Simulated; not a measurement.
# BN: a line through an energy map

Aim: follow the energy of BN (R3m, No. 160; 2 atoms in the cell) along one coordinate, amplitude of mode 4 (748 cm⁻¹), with the other held at amplitude of mode 6 (1356 cm⁻¹) = −0.04 Å.

Method: DFT PBE+D3(BJ), scalar-relativistic, plane waves, PAW.

18 further runs of the same task are left out: 18 set aside as unsound or not needed.

## (1) Starting point

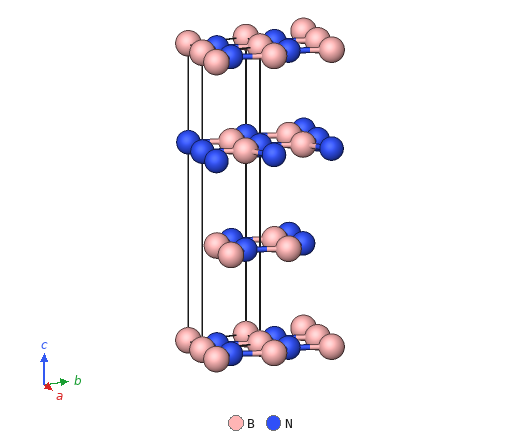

Start, viewed slightly off an axis; boron pink, nitrogen blue. 2×2×1 cells are drawn. Atoms on the faces are drawn again on the opposite ones. The cell drawn here is the conventional one.

Coordinates:

```cif
data_structure
_symmetry_space_group_name_H-M 'R3m:H'
_symmetry_Int_Tables_number 160
_cell_length_a 2.5056
_cell_length_b 2.5056
_cell_length_c 9.8867
_cell_angle_alpha 90.000
_cell_angle_beta 90.000
_cell_angle_gamma 120.000
_cell_volume 53.75
loop_
_atom_site_label
_atom_site_type_symbol
_atom_site_symmetry_multiplicity
_atom_site_Wyckoff_symbol
_atom_site_fract_x
_atom_site_fract_y
_atom_site_fract_z
_atom_site_occupancy
B1 B 3 a 0.00000 0.00000 0.00031 1
N1 N 3 a 0.66667 0.33333 0.00060 1
```

It goes back to an entry of the Materials Project, which need not be the stable form.

It is the result of an earlier relaxation at this level (volume 8.96 Å³/atom; gap on the mesh: 4.24 eV).

## (2) What is varied

The energy is mapped over two normal modes frozen in (zone-centre modes of the cell shown).

- amplitude of mode 4 (748 cm⁻¹), largest displacement: 7 values from −0.123 to 0.123 Å
- amplitude of mode 6 (1356 cm⁻¹), largest displacement: 7 values from −0.06 to 0.06 Å

Nothing else is relaxed (the cell and all other modes fixed). Energies count from the relaxed high-symmetry cell. Points are written as (first, second).

The modes come from a phonon run on the reference cell, made beforehand.

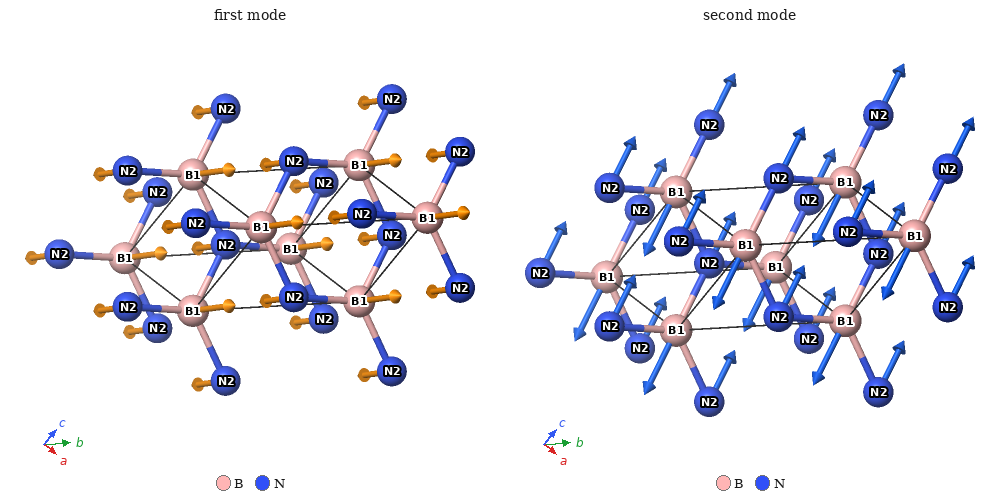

The reference structure; its two panels give the patterns of the first and the second mode as arrows.

The patterns, per unit of each coordinate (Å):

| atom | x1 | y1 | z1 | x2 | y2 | z2 |
| --- | --- | --- | --- | --- | --- | --- |
| B1 | 0.000 | 0.000 | 1.000 | 0.866 | 0.500 | 0.000 |
| N2 | 0.000 | 0.000 | -0.772 | -0.668 | -0.386 | 0.000 |

## (3) The run at (−0.123 Å, −0.04 Å)

input.yaml

```yaml
crystal:
  lattice:
    - [1.2528150304, 0.723313095, 3.2955578494]
    - [-1.2528150304, 0.723313095, 3.2955578494]
    - [0.0, -1.4466261901, 3.2955578494]
  atoms:
    - { symbol: B, position: [0.968820211, 0.9964707542, 0.9964707542] }
    - { symbol: "N", position: [0.3565658577, 0.335226358, 0.335226358] }
basis:
  ecutwfc: 520.0
kpoints:
  mp_grid: { grid: [12, 12, 12] }
hamiltonian:
  xc: pbe
  pseudopotentials: { kind: paw, paw: { folder: soft_1 } }
  dispersion: d3bj
scf:
  occupations: { method: gaussian, width: 0.05 }
output:
  forces: true
  stress: true
  eigenvalues: true
```

Command:

```console
$ dft run input.yaml --threads 1 --pin off --max-ram 2048MiB --backend cpu --events-out ev --progress --plain --runs-dir out
```

Standard output, shortened:

```text
Warning: RAYON_NUM_THREADS=1 ignored (pool sized by the plan → 1); use --threads N
[...]
Pseudopotentials: kind: paw
Pseudopotential: B, paw, valence charge 3, recommended cutoff 420 eV (normal), <dir>
Pseudopotential: N, paw, valence charge 5, recommended cutoff 420 eV (normal), <dir>
Functional definition: PBE
[...]
Crystal: 2 atoms, lattice volume = 17.918 Å³
Basis set: ecut = 520 eV, 499 PW (Γ), FFT grids on a1−a3, a2−a3, a3, exchange–correlation on 40×40×54 points (8 copies of the dense FFT grid, shifted against one another)
Bands: 8, of which v1, the nominal top of the filled ones, is band 4 counted from 1 (3 counted from 0)
Symmetry: 2 space group operations
Space group: Cm (ITA 8), of the structure as read, at distance tolerance 2.6e-5 Å
k-points: 476 of 1728 (time reversal used)
[...]
SCF iter   1: F=—  HF=-543.597345 eV  |F-HF|=—  |Δ(HF+E_count)|=         —  Δρ=1.45e-1  dr2=3.79e0  ethr=3.10e-3  ⟨swp⟩=4.2  Hψ=25705  notcnv=0
[...]
SCF iter   8: F=-542.294221 eV  HF=-542.294221 eV  |F-HF|=3.84e-11  |Δ(HF+E_count)|=   1.16e-8  Δρ=7.90e-7  dr2=7.75e-11  ethr=2.36e-10  ⟨swp⟩=2.2  Hψ=12911  notcnv=0
[...]
SCF converged after 8 iterations
Free energy (F): -542.294221 eV
[...]
E sigma→0 (E₀):  -542.294221 eV
Fermi energy:    6.428335 eV
[...]
--- Forces (eV/Å), atoms counted from 1 ---
  atom   1  B      2.54597695     1.46992048     2.69782147
  atom   2  N     -2.54597793    -1.46992104    -2.69781245
[...]
--- Stress (GPa, compression-positive) ---
        4.637247       6.209193      -4.998163
        6.209193      -2.532512      -2.885691
       -4.998161      -2.885690      -5.586690
  P = ⅓ Tr σ = -1.1607 GPa (-11.607 kbar)
--- Band table (eV; the first three rows and the last of 476) ---
  k-point 0: bands = ["-12.8849", "0.9109", "3.0790", "4.6090", "9.3123", "15.4495", "17.4110", "18.2610"]
[...]
```

Run time: 7.6 s. Hardware: 1 thread of Intel Xeon Platinum 8488C (Sapphire Rapids), shared host; peak memory 0.46 GiB.

Energy on the map's scale: 403 meV.

## (4) Grid point (−0.082 Å, −0.04 Å)

input.yaml, as its differences from that of step 3:

```diff
@@ -6,4 +6,4 @@
   atoms:
-    - { symbol: B, position: [0.968820211, 0.9964707542, 0.9964707542] }
-    - { symbol: "N", position: [0.3565658577, 0.335226358, 0.335226358] }
+    - { symbol: B, position: [0.9729672074, 1.0006177507, 1.0006177507] }
+    - { symbol: "N", position: [0.3533653842, 0.3320258845, 0.3320258845] }
 basis:
```

Command:

```console
$ dft run input.yaml --threads 1 --pin off --max-ram 2048MiB --backend cpu --events-out ev --progress --plain --runs-dir out
```

Standard output, shortened:

```text
Warning: RAYON_NUM_THREADS=1 ignored (pool sized by the plan → 1); use --threads N
[...]
Pseudopotentials: kind: paw
Pseudopotential: B, paw, valence charge 3, recommended cutoff 420 eV (normal), <dir>
Pseudopotential: N, paw, valence charge 5, recommended cutoff 420 eV (normal), <dir>
Functional definition: PBE
[...]
Crystal: 2 atoms, lattice volume = 17.918 Å³
Basis set: ecut = 520 eV, 499 PW (Γ), FFT grids on a1−a3, a2−a3, a3, exchange–correlation on 40×40×54 points (8 copies of the dense FFT grid, shifted against one another)
Bands: 8, of which v1, the nominal top of the filled ones, is band 4 counted from 1 (3 counted from 0)
Symmetry: 2 space group operations
Space group: Cm (ITA 8), of the structure as read, at distance tolerance 2.6e-5 Å
k-points: 476 of 1728 (time reversal used)
[...]
SCF iter   1: F=—  HF=-543.791113 eV  |F-HF|=—  |Δ(HF+E_count)|=         —  Δρ=1.47e-1  dr2=3.83e0  ethr=3.10e-3  ⟨swp⟩=4.1  Hψ=25730  notcnv=0
[...]
SCF iter   8: F=-542.456710 eV  HF=-542.456710 eV  |F-HF|=4.40e-11  |Δ(HF+E_count)|=   1.06e-8  Δρ=1.69e-6  dr2=2.62e-10  ethr=1.64e-10  ⟨swp⟩=2.0  Hψ=12539  notcnv=0
[...]
SCF converged after 8 iterations
Free energy (F): -542.456710 eV
[...]
E sigma→0 (E₀):  -542.456710 eV
Fermi energy:    6.530013 eV
[...]
--- Forces (eV/Å), atoms counted from 1 ---
  atom   1  B      2.69740664     1.55734845     1.77985581
  atom   2  N     -2.69741032    -1.55735057    -1.77986316
[...]
--- Stress (GPa, compression-positive) ---
        6.134914       7.003111      -3.511192
        7.003111      -1.951582      -2.027188
       -3.511191      -2.027187      -2.276045
  P = ⅓ Tr σ = 0.6358 GPa (6.358 kbar)
--- Band table (eV; the first three rows and the last of 476) ---
  k-point 0: bands = ["-12.9482", "0.8146", "2.8640", "4.4364", "9.7278", "15.4225", "17.4678", "18.1396"]
[...]
```

Run time: 7.5 s. Hardware: 1 thread of Intel Xeon Platinum 8488C (Sapphire Rapids), shared host; peak memory 0.47 GiB.

Energy on the map's scale: 240 meV.

## (5) The run at (−0.041 Å, −0.04 Å)

input.yaml, as its differences from that of step 4:

```diff
@@ -6,4 +6,4 @@
   atoms:
-    - { symbol: B, position: [0.9729672074, 1.0006177507, 1.0006177507] }
-    - { symbol: "N", position: [0.3533653842, 0.3320258845, 0.3320258845] }
+    - { symbol: B, position: [0.9771142039, 1.0047647471, 1.0047647471] }
+    - { symbol: "N", position: [0.3501649108, 0.3288254111, 0.3288254111] }
 basis:
```

Command:

```console
$ dft run input.yaml --threads 1 --pin off --max-ram 2048MiB --backend cpu --events-out ev --progress --plain --runs-dir out
```

Standard output, shortened:

```text
[...]
SCF converged after 8 iterations
Free energy (F): -542.553329 eV
[...]
E sigma→0 (E₀):  -542.553329 eV
Fermi energy:    6.611259 eV
[...]
--- Forces (eV/Å), atoms counted from 1 ---
  atom   1  B      2.79180459     1.61184913     0.88334834
  atom   2  N     -2.79181044    -1.61185251    -0.88335829
[...]
--- Stress (GPa, compression-positive) ---
        7.152136       7.501514      -1.803391
        7.501514      -1.509866      -1.041188
       -1.803390      -1.041188      -0.427430
  P = ⅓ Tr σ = 1.7383 GPa (17.383 kbar)
--- Band table (eV; the first three rows and the last of 476) ---
  k-point 0: bands = ["-12.9857", "0.7552", "2.7336", "4.3318", "9.9975", "15.4019", "17.5047", "18.0130"]
[...]
```

Run time: 8.2 s. Hardware: 1 thread of Intel Xeon Platinum 8488C (Sapphire Rapids), shared host; peak memory 0.47 GiB.

On the map this point reads 143 meV.

## (6) Point (0.000 Å, −0.04 Å)

input.yaml, as its differences from that of step 5:

```diff
@@ -6,4 +6,4 @@
   atoms:
-    - { symbol: B, position: [0.9771142039, 1.0047647471, 1.0047647471] }
-    - { symbol: "N", position: [0.3501649108, 0.3288254111, 0.3288254111] }
+    - { symbol: B, position: [0.9812612003, 1.0089117435, 1.0089117435] }
+    - { symbol: "N", position: [0.3469644373, 0.3256249376, 0.3256249376] }
 basis:
```

Command:

```console
$ dft run input.yaml --threads 1 --pin off --max-ram 2048MiB --backend cpu --events-out ev --progress --plain --runs-dir out
```

Standard output, shortened:

```text
[...]
SCF converged after 8 iterations
Free energy (F): -542.585391 eV
[...]
E sigma→0 (E₀):  -542.585391 eV
Fermi energy:    6.668197 eV
[...]
--- Forces (eV/Å), atoms counted from 1 ---
  atom   1  B      2.82326472     1.63001265     0.00098561
  atom   2  N     -2.82326421    -1.63001235    -0.00095935
[...]
--- Stress (GPa, compression-positive) ---
        7.542146       7.665373       0.014442
        7.665373      -1.309064       0.008338
        0.014442       0.008338      -0.007306
  P = ⅓ Tr σ = 2.0753 GPa (20.753 kbar)
--- Band table (eV; the first three rows and the last of 476) ---
  k-point 0: bands = ["-12.9982", "0.7371", "2.6920", "4.2987", "10.0871", "15.3885", "17.5077", "17.9417"]
[...]
```

Wall time 7.7 s (1 thread of Intel Xeon Platinum 8488C (Sapphire Rapids), shared host); peak memory 0.47 GiB.

Energy on the map's scale: 111 meV.

(Continued in part 2 of 2.)
